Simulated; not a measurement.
# Zone-centre vibrations of AgCl

AgCl in the cubic space group Pm3̄m, a = 3.277 Å. The modes were computed with LDA by linear response (a plane-wave cutoff of 420 eV and 12 × 12 × 12 k-points), at the computed lattice constants. Each line is drawn with a width of 4 cm⁻¹, chosen for the plot; the lines are those of transverse modes, and the longitudinal ones of polar modes lie higher.

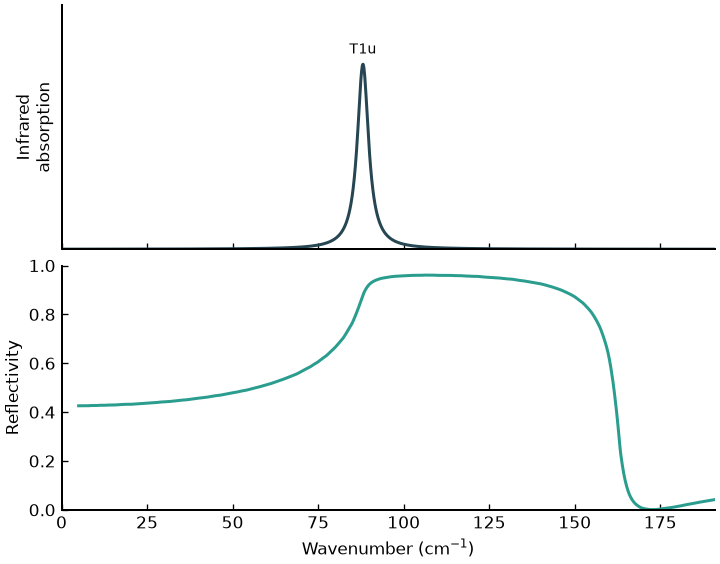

With two atoms in the primitive cell there are 3 optical modes. The two transverse ones lie at 88.1 cm⁻¹; the longitudinal one is lifted by its electric field. The vibrations raise the dielectric constant from 6.61 (electrons alone) to 22.6. By the Lyddane–Sachs–Teller relation the longitudinal partner of the single infrared mode then lies at 163 cm⁻¹. More than 80 % of the light is reflected from about 85 to 155 cm⁻¹: the reststrahlen band. The reflectivity treats each mode as an oscillator whose damping is assumed to be 2 % of its frequency.

AgCl normally takes another structure (Fm3̄m).

The run (DFPT phonons, LDA, AgCl, 2 atoms, k-mesh 12×12×12, cutoff 420 eV) took 33 s on 2 threads of Arm Neoverse V2, shared host.
